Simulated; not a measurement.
**Bands by layer and vacuum level of the (100) face of fcc Cu (5-atom slab)**

Wanted: the bands by layer, the work function or ionisation potential, and valence spectra of the (100) face of fcc Cu (5-atom slab).

What experiments report for this system:
- Work function, clean Cu(100) surface: 4.65 eV (UPS (He I) secondary electron cut-off, normal emission; single crystal cleaned by Ar+ bombardment and annealing in UHV). “Self-assembly of the chiral donor-acceptor molecule DCzDCN on Cu(100)”, 2023, arxiv:2310.19534.
- Work function, bare Cu(100) surface: 4.73 eV (clean single crystal surface, literature value; cited literature value, quoted in passing; measurement method and temperature not given). Quoted in “Contrasting Mechanisms for Photodissociation of Methyl Halides Adsorbed on Thin Films of C6H6 and C6F6”, 2021, arxiv:2101.10381.

Main program and level: unnamed code; DFT, PBEsol, plane-wave PAW, scalar-relativistic; PAW set soft_1.

### 1. Starting point

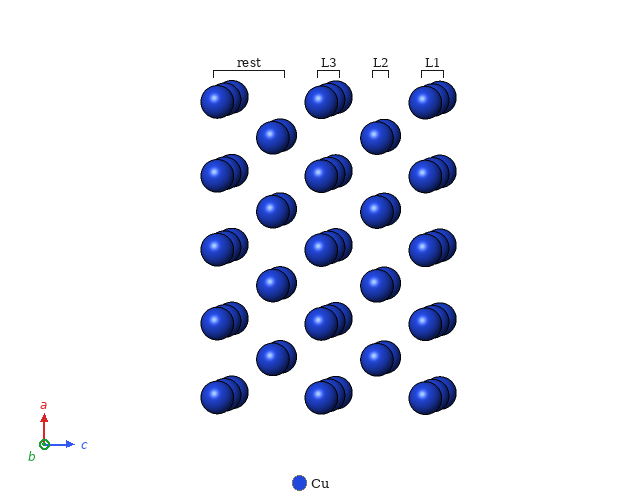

Start, viewed from the side, with the c axis across the page; copper blue. 4×2×1 cells are drawn. Some periodic images of atoms are drawn too.

The cell holds 5 atoms: 5 Cu. Cell: a = 2.556 Å, b = 2.556 Å, c = 21.230 Å, α = 90.0°, β = 90.0°, γ = 90.0°. It derives from Cu. How the cell was made: stoichiometric; both faces alike; layers: 5. Regions: L1, 1 atom (1 Cu); L2, 1 atom (1 Cu); L3, 1 atom (1 Cu); rest, 2 atoms (2 Cu). Vacuum lies along c.

Coordinates:

```cif
data_structure
_symmetry_space_group_name_H-M 'P 1'
_symmetry_Int_Tables_number 1
_cell_length_a 2.5562
_cell_length_b 2.5562
_cell_length_c 21.2300
_cell_angle_alpha 90.000
_cell_angle_beta 90.000
_cell_angle_gamma 90.000
_cell_volume 138.72
loop_
_atom_site_label
_atom_site_type_symbol
_atom_site_fract_x
_atom_site_fract_y
_atom_site_fract_z
_atom_site_occupancy
Cu1 Cu 0.00000 0.00000 0.67028 1
Cu2 Cu 0.50000 0.50000 0.58514 1
Cu3 Cu 0.00000 0.00000 0.50000 1
Cu4 Cu 0.50000 0.50000 0.41486 1
Cu5 Cu 0.00000 0.00000 0.32972 1
```

### 2. Relaxation

The cut or typed positions aren't at rest, and spectra shift with geometry, so the relaxation comes first. 1 atoms are held to stand for the bulk.

Contents of input.yaml:

```yaml
crystal:
  lattice:
    - [2.556191014, 0.0, 0.0]
    - [0.0, 2.556191014, 0.0]
    - [0.0, 0.0, 21.23]
  atoms:
    - { symbol: Cu, position: [0.0, 0.0, 0.670277909] }
    - { symbol: Cu, position: [0.5, 0.5, 0.585138954] }
    - { symbol: Cu, position: [0.0, 0.0, 0.5] }
    - { symbol: Cu, position: [0.5, 0.5, 0.414861046] }
    - { symbol: Cu, position: [0.0, 0.0, 0.329722091] }
kpoints:
  mp_grid: { grid: [12, 12, 1] }
scf:
  occupations: { method: fermi_dirac, width: 0.05 }
  n_extra_bands: 8
hamiltonian:
  xc: pbesol
  pseudopotentials: { kind: paw, paw: { folder: soft_1 }, xc_functional: pbe }
output:
  forces: true
  write_potential: true
  volumetric_format: []
relax:
  f_tol: 0.03
  max_steps: 45
  constraints: [{ sites: [2] }]
```

Started as:

```bash
$ dft run input.yaml --threads 4 --pin off --max-ram 11264MiB --backend cpu --events-out ev --progress --plain --runs-dir out
```

Numbers of over 12 decimals in the logs are rounded to 6 here.

Log:

```text
scf.n_extra_bands = 8 over 48 filled bands (N_el = 95.0): the run solves 56 bands
Engine: dft, aarch64-unknown-linux-gnu
Pseudopotentials: kind: paw
Pseudopotential: Cu, paw, valence charge 19, recommended cutoff 420 eV (normal), soft_1/Cu.paw
Functional definition: PBEsol
  exchange = pbesol_x
  correlation = pbesol_c
Crystal: 5 atoms, lattice volume = 138.719 Å³
Basis set: ecut = 420 eV, 2747 PW (Γ), exchange–correlation on 36×36×288 points (8 copies of the dense FFT grid, shifted against one another)
Bands: 56, of which v1, the nominal top of the filled ones, is band 48 counted from 1 (47 counted from 0)
Symmetry: 16 space group operations
Space group: P4/mmm (ITA 123), of the structure as read, at distance tolerance 5.2e-5 Å
k-points: 28 of 144
Non-local potential: Cu, projectors of the file, l = 0: 3, l = 1: 2, l = 2: 3, l = 3: 1
PAW form: soft (Blöchl's): semilocal exchange-correlation on the pseudo side does not see the compensation charge
PAW frozen core: Cu, regenerated for the run's functional, and the local potential with it (the file was generated under x = pbe(κ = 0.804, μ = 0.219515), c = pbe(β = 0.066725))
PAW one-centre angular grid: Cu, 590 points (default); XC on 64 Gauss nodes
Initial density: superposition of atomic densities (neutral atoms: chi_scale 0, normalization atom)
Initial wavefunctions: pseudopotential atomic-orbital guess
Functional: x = pbesol(κ = 0.804, μ = 0.123457), c = pbesol(β = 0.046)
SCF iter   1: F=—  HF=-32947.142821 eV  |F-HF|=—  |Δ(HF+E_count)|=         —  Δρ=1.79e-1  dr2=2.68e1  ethr=3.10e-3  ⟨swp⟩=8.0  Hψ=6500  notcnv=0  defer=7
preconditioner: auto → LDOS  [metal: Δε(μ)=0.069 eV  Ē_g=7.089 eV  σ=0.050 eV  W_gap=0.33  n_scr=36 (ndim 8)  ℏωp=23.4 eV  f_vac=0.528  D(μ)=2.53/eV (n_scr^D=12)  β→1.0]
SCF iter   2: F=—  HF=-32975.868449 eV  |F-HF|=—  |Δ(HF+E_count)|=    2.87e1  Δρ=3.57e-1  dr2=1.00e2  ethr=3.10e-3  ⟨swp⟩=4.0  Hψ=5188  notcnv=0  defer=67  recentre
SCF iter   3: F=—  HF=-32942.597323 eV  |F-HF|=—  |Δ(HF+E_count)|=    3.33e1  Δρ=4.10e-2  dr2=1.69e0  ethr=3.10e-3  ⟨swp⟩=4.0  Hψ=4351  notcnv=0  defer=82
SCF iter   4: F=—  HF=-32942.330889 eV  |F-HF|=—  |Δ(HF+E_count)|=   2.66e-1  Δρ=7.06e-3  dr2=6.36e-2  ethr=1.78e-3  ⟨swp⟩=2.1  Hψ=2648  notcnv=0  defer=78
SCF iter   5: F=—  HF=-32942.338671 eV  |F-HF|=—  |Δ(HF+E_count)|=   7.78e-3  Δρ=9.60e-3  dr2=7.37e-2  ethr=6.70e-5  ⟨swp⟩=2.4  Hψ=3077  notcnv=0  defer=75
SCF iter   6: F=—  HF=-32942.327861 eV  |F-HF|=—  |Δ(HF+E_count)|=   1.08e-2  Δρ=1.41e-3  dr2=2.72e-3  ethr=6.70e-5  ⟨swp⟩=2.0  Hψ=2386  notcnv=0  defer=75
SCF iter   7: F=—  HF=-32942.328878 eV  |F-HF|=—  |Δ(HF+E_count)|=   1.02e-3  Δρ=5.70e-4  dr2=3.53e-4  ethr=2.86e-6  ⟨swp⟩=2.1  Hψ=2400  notcnv=0  defer=75
SCF iter   8: F=—  HF=-32942.328943 eV  |F-HF|=—  |Δ(HF+E_count)|=   6.52e-5  Δρ=1.72e-4  dr2=2.68e-5  ethr=3.72e-7  ⟨swp⟩=2.0  Hψ=2306  notcnv=0  defer=75
SCF iter   9: F=-32942.328976 eV  HF=-32942.328978 eV  |F-HF|=2.02e-6  |Δ(HF+E_count)|=   3.48e-5  Δρ=7.86e-5  dr2=6.95e-6  ethr=2.37e-8  ⟨swp⟩=11.9  Hψ=14472  notcnv=0
SCF 1 converged in 9 iterations: F = -32942.328976 eV  dr2 = 6.95e-6
  greatest PAW one-centre occupation: 1.000 electrons in one spin orbital (limit 2), on the Cu atom at site 4 (counted from 0), in its partial waves of l = 0
relax step   1: F+E_penalty+E_count = -32942.32897553 eV  Δ(F+E_penalty+E_count) = +0.000e0 eV  max|allowed force component| = 4.845e-1 eV/Å  Δτ_max = 0.0000 Å  (9 SCF iters, dr2 threshold 2.25e-5 eV, accepted)
Initial density: handed on by an earlier stage of this run
Initial wavefunctions: those handed on with the density
iter 1 solved again at ethr=6.34e-5 eV; its pass at ethr=3.10e-3 eV (dr2=6.03e-2 eV) is discarded
SCF iter   1: F=—  HF=-32942.394181 eV  |F-HF|=—  |Δ(HF+E_count)|=         —  Δρ=9.30e-3  dr2=6.29e-2  ethr=6.34e-5  ⟨swp⟩=2.0  Hψ=6084  notcnv=0  defer=70
preconditioner: auto → LDOS  [metal: Δε(μ)=0.047 eV  Ē_g=7.922 eV  σ=0.050 eV  W_gap=0.23  n_scr=36 (ndim 8)  ℏωp=23.4 eV  f_vac=0.534  D(μ)=1.76/eV (n_scr^D=10)  β→1.0]
SCF iter   2: F=—  HF=-32942.410318 eV  |F-HF|=—  |Δ(HF+E_count)|=   1.61e-2  Δρ=1.40e-2  dr2=1.75e-1  ethr=6.34e-5  ⟨swp⟩=2.6  Hψ=2949  notcnv=0  defer=70  recentre
SCF iter   3: F=—  HF=-32942.382303 eV  |F-HF|=—  |Δ(HF+E_count)|=   2.80e-2  Δρ=6.11e-3  dr2=3.22e-2  ethr=6.34e-5  ⟨swp⟩=2.5  Hψ=3208  notcnv=0  defer=72
SCF iter   4: F=—  HF=-32942.376568 eV  |F-HF|=—  |Δ(HF+E_count)|=   5.73e-3  Δρ=6.41e-4  dr2=7.27e-4  ethr=3.39e-5  ⟨swp⟩=2.0  Hψ=2375  notcnv=0  defer=73
SCF iter   5: F=—  HF=-32942.376701 eV  |F-HF|=—  |Δ(HF+E_count)|=   1.33e-4  Δρ=5.58e-4  dr2=2.35e-4  ethr=7.66e-7  ⟨swp⟩=3.4  Hψ=3260  notcnv=0  defer=73
SCF iter   6: F=-32942.376684 eV  HF=-32942.376656 eV  |F-HF|=2.80e-5  |Δ(HF+E_count)|=   4.56e-5  Δρ=8.59e-5  dr2=5.16e-6  ethr=1.54e-8  ⟨swp⟩=10.6  Hψ=13732  notcnv=0
SCF 2 converged in 6 iterations: F = -32942.376684 eV  dr2 = 5.16e-6
relax step   2: F+E_penalty+E_count = -32942.37668355 eV  Δ(F+E_penalty+E_count) = -4.771e-2 eV  max|allowed force component| = 3.092e-1 eV/Å  Δτ_max = 0.0722 Å  (6 SCF iters, dr2 threshold 1.47e-5 eV, accepted)
SCF iter   1: F=—  HF=-32942.444590 eV  |F-HF|=—  |Δ(HF+E_count)|=         —  Δρ=1.39e-2  dr2=1.54e-1  ethr=1.37e-3  ⟨swp⟩=5.4  Hψ=3848  notcnv=0  defer=50
preconditioner: auto → LDOS  [metal: Δε(μ)=0.014 eV  Ē_g=8.044 eV  σ=0.050 eV  W_gap=0.07  n_scr=36 (ndim 8)  ℏωp=23.4 eV  f_vac=0.543  D(μ)=1.94/eV (n_scr^D=10)  β→1.0]
SCF iter   2: F=—  HF=-32942.459144 eV  |F-HF|=—  |Δ(HF+E_count)|=   1.46e-2  Δρ=1.79e-2  dr2=2.84e-1  ethr=1.62e-4  ⟨swp⟩=3.0  Hψ=3185  notcnv=0  defer=85
SCF iter   3: F=—  HF=-32942.405546 eV  |F-HF|=—  |Δ(HF+E_count)|=   5.36e-2  Δρ=2.87e-3  dr2=1.47e-2  ethr=1.62e-4  ⟨swp⟩=2.2  Hψ=2579  notcnv=0  defer=85
SCF iter   4: F=—  HF=-32942.404130 eV  |F-HF|=—  |Δ(HF+E_count)|=   1.42e-3  Δρ=9.19e-4  dr2=7.91e-4  ethr=1.55e-5  ⟨swp⟩=2.0  Hψ=2443  notcnv=0  defer=85
SCF iter   5: F=—  HF=-32942.404306 eV  |F-HF|=—  |Δ(HF+E_count)|=   1.76e-4  Δρ=8.10e-4  dr2=4.99e-4  ethr=8.33e-7  ⟨swp⟩=2.6  Hψ=3053  notcnv=0  defer=84
SCF iter   6: F=—  HF=-32942.404278 eV  |F-HF|=—  |Δ(HF+E_count)|=   2.78e-5  Δρ=1.84e-4  dr2=2.63e-5  ethr=5.25e-7  ⟨swp⟩=2.0  Hψ=2264  notcnv=0  defer=84
SCF iter   7: F=—  HF=-32942.404317 eV  |F-HF|=—  |Δ(HF+E_count)|=   3.89e-5  Δρ=1.49e-4  dr2=1.72e-5  ethr=6.29e-9  ⟨swp⟩=12.0  Hψ=14969  notcnv=0
SCF iter   8: F=-32942.404326 eV  HF=-32942.404327 eV  |F-HF|=9.41e-7  |Δ(HF+E_count)|=   9.12e-6  Δρ=4.09e-5  dr2=2.21e-6  ethr=6.29e-9  ⟨swp⟩=9.6  Hψ=12799  notcnv=0
SCF 3 converged in 8 iterations: F = -32942.404326 eV  dr2 = 2.21e-6
relax step   3: F+E_penalty+E_count = -32942.40432556 eV  Δ(F+E_penalty+E_count) = -2.764e-2 eV  max|allowed force component| = 3.289e-2 eV/Å  Δτ_max = 0.1061 Å  (8 SCF iters, dr2 threshold 5.98e-6 eV, accepted)
SCF iter   1: F=—  HF=-32942.404534 eV  |F-HF|=—  |Δ(HF+E_count)|=         —  Δρ=4.30e-4  dr2=1.18e-4  ethr=2.15e-6  ⟨swp⟩=2.5  Hψ=3032  notcnv=0  defer=81
preconditioner: auto → LDOS  [metal: Δε(μ)=0.032 eV  Ē_g=8.057 eV  σ=0.050 eV  W_gap=0.16  n_scr=36 (ndim 8)  ℏωp=23.4 eV  f_vac=0.545  D(μ)=1.87/eV (n_scr^D=10)  β→1.0]
SCF iter   2: F=—  HF=-32942.404547 eV  |F-HF|=—  |Δ(HF+E_count)|=   1.29e-5  Δρ=5.75e-4  dr2=2.68e-4  ethr=1.24e-7  ⟨swp⟩=3.1  Hψ=3484  notcnv=0  defer=81
SCF iter   3: F=—  HF=-32942.404525 eV  |F-HF|=—  |Δ(HF+E_count)|=   2.26e-5  Δρ=4.08e-4  dr2=1.30e-4  ethr=1.24e-7  ⟨swp⟩=2.3  Hψ=2808  notcnv=0  defer=81
SCF iter   4: F=—  HF=-32942.404499 eV  |F-HF|=—  |Δ(HF+E_count)|=   2.61e-5  Δρ=1.38e-4  dr2=1.57e-5  ethr=1.24e-7  ⟨swp⟩=2.1  Hψ=2076  notcnv=0  defer=81
SCF iter   5: F=—  HF=-32942.404478 eV  |F-HF|=—  |Δ(HF+E_count)|=   2.09e-5  Δρ=3.81e-5  dr2=1.06e-6  ethr=1.65e-8  ⟨swp⟩=2.0  Hψ=2106  notcnv=0  defer=81
SCF iter   6: F=-32942.404478 eV  HF=-32942.404478 eV  |F-HF|=8.33e-8  |Δ(HF+E_count)|=   1.59e-7  Δρ=5.14e-6  dr2=2.17e-8  ethr=1.05e-10  ⟨swp⟩=8.5  Hψ=12278  notcnv=0
SCF 4 converged in 6 iterations: F = -32942.404478 eV  dr2 = 2.17e-8
relax step   4: F+E_penalty+E_count = -32942.40447765 eV  Δ(F+E_penalty+E_count) = -1.521e-4 eV  max|allowed force component| = 3.988e-4 eV/Å  Δτ_max = 0.0034 Å  (6 SCF iters, accepted)
NSCF: frozen V_eff on 28 k-points
the band table was solved once a step of the walk had ended and its energy, with any forces and stress, was formed, with the checks that follow a solve (7944 applications of the Hamiltonian). They found nothing against the state; the energy, forces and stress were not computed again (output.eigenvalues in the input reference)
WARN: The output density's exchange-correlation potential varies sharply where the density is thin. Do not read a vacuum level from v_tot or v_xc, or from such a field of the output density. On a cell that repeats whose density bears no net charge and no dipole along the vacuum's axis use v_es (v_loc + v_h of the components); under efield.dipole_correction with no amplitude use v_es + v_field, which holds any externa [...]
SCF converged after 6 iterations
Free energy (F): -32942.404478 eV
Harris-Foulkes:  -32942.404478 eV  (|F-HF|=8.33e-8)
Internal energy: -32942.389840 eV  (E = F + TS)
E sigma→0 (E₀):  -32942.397159 eV
Entropy (-TS):   -0.014637 eV (-2.927 meV/atom)
Fermi energy:    4.276967 eV
--- Per-component energies (eV) ---
  E_band       = -2965.255598
  E_kinetic    = 1311.298746
  E_local      = -180994.997745  (includes V_loc(G=0)·N_el)
  E_nonlocal   = 4463.112178
  E_hartree    = 88203.176654
  E_xc         = -341.557699
  E_vxc        = -442.602643  (∫ρ·V_xc dr)
  E_paw        = -8898.477778  (= ΣΔE_a)
  E_vpaw       = -3708.431387  (= ΣTr[D̂ρ^β])
  E_aug_tail   = 0.004894  (compensation charges beyond the density's cutoff)
  E_ewald      = 63314.019897
  E_core_change = 1.031013  (= ΣΔE_core)
  E_smearing   = -0.014637  (= −TS)
  E_closure    = -0.000000  (closes the sum)
  Σ components = -32942.404478   (vs F -32942.404478, Δ=0.00e0)
--- Forces (eV/Å), atoms counted from 1 ---
  atom   1  Cu     0.00000000     0.00000000    -0.00039884
  atom   2  Cu    -0.00000000     0.00000000     0.00016879
  atom   3  Cu     0.00000000     0.00000000     0.00000000
  atom   4  Cu    -0.00000000     0.00000000    -0.00016879
  atom   5  Cu     0.00000000     0.00000000     0.00039884
  max |Σ_I F_I| component: 1.62e-27 eV/Å
--- Band table (eV; the first three rows and the last of 28) ---
  k-point 0: bands = [... 44 lower, 2.6530, 2.8049, 2.8231, 2.8507, 2.8507, 4.4123, 5.8223, 8.6524, ... 4 higher]
  k-point 1: bands = [... 44 lower, 2.7263, 2.7406, 2.7814, 2.8774, 2.8918, 4.7020, 6.1592, 8.8106, ... 4 higher]
  k-point 2: bands = [... 44 lower, 2.6809, 2.6831, 2.8052, 2.8677, 3.4179, 5.3809, 6.9891, 9.2832, ... 4 higher]
  k-point 27: bands = [... 44 lower, 3.1588, 6.2238, 6.2238, 8.0166, 8.0166, 10.4485, 10.4485, 11.4960, ... 4 higher]
--- Relaxed structure (4 steps of the walk, 4 accepted, 0 SCFs on fresh bases) ---
  F+E_penalty+E_count = -32942.40447765 eV   max|allowed force component| = 3.988e-4 eV/Å
  atoms:
    - { symbol: Cu, position: [0, 0, 0.662037] }
    - { symbol: Cu, position: [0.500000, 0.500000, 0.582632] }
    - { symbol: Cu, position: [0.0, 0.0, 0.5] }
    - { symbol: Cu, position: [0.500000, 0.500000, 0.417368] }
    - { symbol: Cu, position: [0, 0, 0.337963] }
```

Wall time 13 s (4 threads of Arm Neoverse V2, shared host); peak memory 0.56 GiB; 51 s of CPU time.

The steps of the relaxation:

```
step  energy less that of the first step (eV)  largest force component (eV/Å)
   1                                   0.0000                          0.4845
   2                                  -0.0477                          0.3092
   3                                  -0.0754                          0.0329
   4                                  -0.0755                          0.0004
```

Forces are held to the 16 operations that the run works with; a distortion that breaks them can't arise in this run.

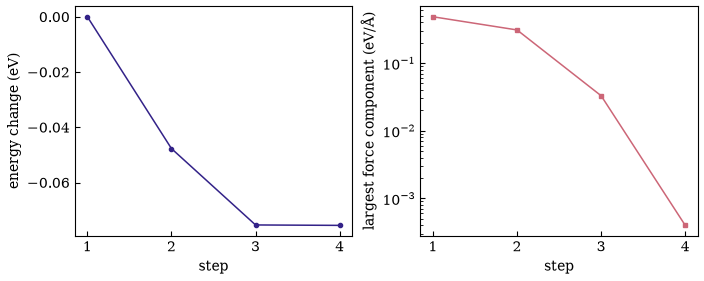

Energy and largest force along the relaxation.

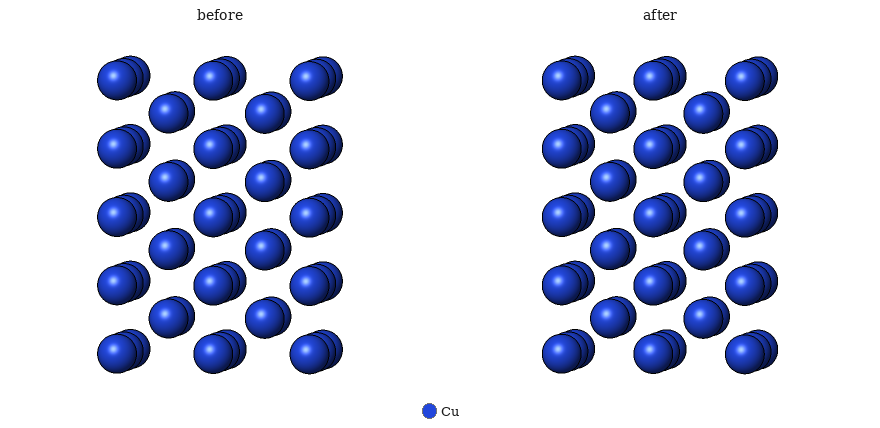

The structure before and after the relaxation, drawn at the same scale.

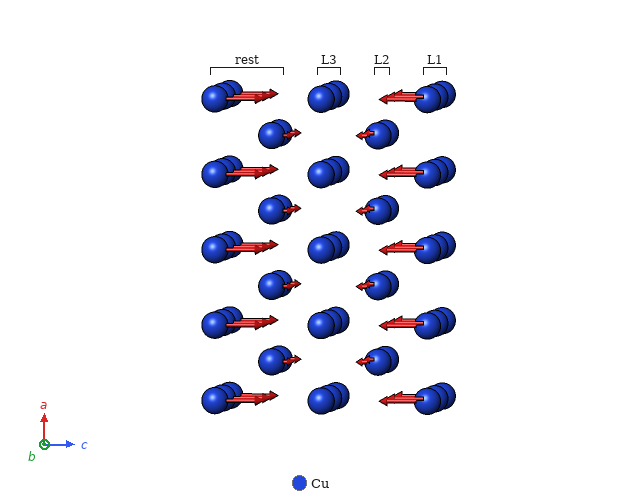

Displacements in the relaxation, exaggerated; the longest in the cell stands for 0.17 Å. 4×2×1 cells are drawn. Some periodic images of atoms are drawn too.

The atoms that moved most (Å):

```
atom     dx     dy      dz  length
 Cu1  0.000  0.000  -0.175   0.175
 Cu5  0.000  0.000   0.175   0.175
 Cu2  0.000  0.000  -0.053   0.053
 Cu4  0.000  0.000   0.053   0.053
```

The relaxed structure:

```xyz
5
Lattice="2.5562 0.0000 0.0000 0.0000 2.5562 0.0000 0.0000 0.0000 21.2300" Properties=species:S:1:pos:R:3
Cu    0.0000    0.0000   14.0551
Cu    1.2781    1.2781   12.3693
Cu    0.0000    0.0000   10.6150
Cu    1.2781    1.2781    8.8607
Cu    0.0000    0.0000    7.1749
```

Numbers from this step:

```
free energy               : -32942.4045 eV
energy at zero smearing   : -32942.3972 eV
smearing term TS          : 0.01464 eV
Fermi energy              : 4.277 eV
symmetry operations       : 16
work function, upper face : 4.606 eV
work function, lower face : 4.606 eV
```

The relaxation ends 15 meV an atom lower, with a largest force component of 4.0e-4 eV/Å on the free atoms.

[end of part 1 of 3]

[Logs are printed without paths, hosts, clocks, repeated set-up lines and the standing remarks that a program may print on its own settings, such as how far it seeks lower states.]

[Hosts, paths, dates, database ids (printed as entryN), source tags and the programs' standing remarks are cut or masked in the printed files.]

[Maps of the electrostatic potential energy from the program leave out the sawtooth potential of an applied field or a dipole correction, so their vacuum need not be flat; work functions include it.]
